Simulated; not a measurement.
# Charge states of H_P in BP

H on a P site (H_P) in BP (F4̄3m), in a supercell of 54 atoms, by PBEsol, at geometries from r²SCAN. Formation energies are given with chemical potentials of the pure elements. For P that is the P-rich limit. Other conditions shift all charge states alike, by an amount that depends on the compounds of H too. The solid line is the lowest formation energy, dotted lines continue each charge state, and the slope is the charge.

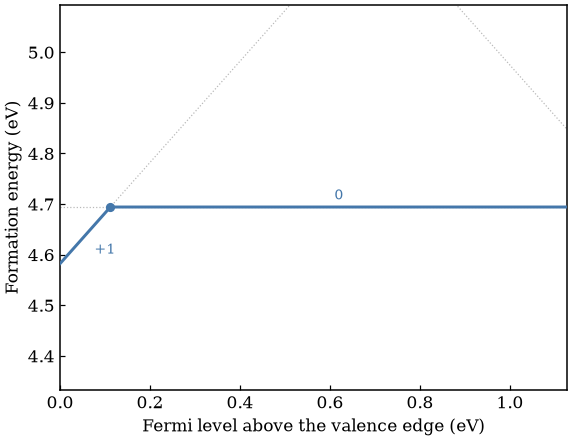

**Which charge state is the lowest with the Fermi level 0.2 eV above the valence edge, and what does the defect cost there?** 0, at 4.69 eV.

**Where is the level ε(+1/0)?** 0.11 eV above the valence edge, which is 1.02 eV below the conduction edge.

**Does it act as a donor or an acceptor when the Fermi level is in the middle of the gap?** Neither: it is neutral there.

Levels within about 0.2 eV of a band edge can't be told from shallow ones in a cell of 54 atoms. Charge states from +2 to −1 were run. In charge state +2 carriers would sit in a band of the host, so it is left out. Charged states carry corrections for the periodic images and the potential's zero, of up to 0.59 eV. PBEsol gives a gap of 1.13 eV, probably less than the measured one, and it can misplace deep levels by several tenths of an eV. H is taken from the pure element. If one of its compounds is more stable under these conditions, the defect costs more, by the same amount in every charge state.

Unless a measurement is named, the values are calculated.

Wall times in the study that this comes from, which may hold more runs than are used here, all on 4 threads of Arm Neoverse V2, shared host:

| run | level | formula | atoms | charge | k-mesh | cutoff | wall time |
| --- | --- | --- | --- | --- | --- | --- | --- |
| SCF | PBEsol, spin-polarised | B27P26H | 54 | -1 | 2×2×2 | 420 eV | 50 s |
| SCF | PBEsol | B27P26H | 54 | 0 | 2×2×2 | 420 eV | 14 s |
| SCF | PBEsol, spin-polarised | B27P26H | 54 | +1 | 2×2×2 | 420 eV | 42 s |
| SCF | PBEsol | B27P26H | 54 | +2 | 2×2×2 | 420 eV | 15 s |
| SCF | PBEsol, spin-polarised | B27P26H | 54 | 0 | 2×2×2 | 420 eV | 46 s |
| SCF | PBEsol, spin-polarised | B27P26H | 54 | +2 | 2×2×2 | 420 eV | 42 s |
| SCF and bands | PBEsol | BP | 2 | 0 | 6×6×6 | 420 eV | 1.1 s |
| place-levels (post-processing) | PBEsol | B27P26H | 54 | 0 | – | – | 0.26 s |

Each time is that of one step. Some steps read the files of earlier runs, which need not all be listed here.
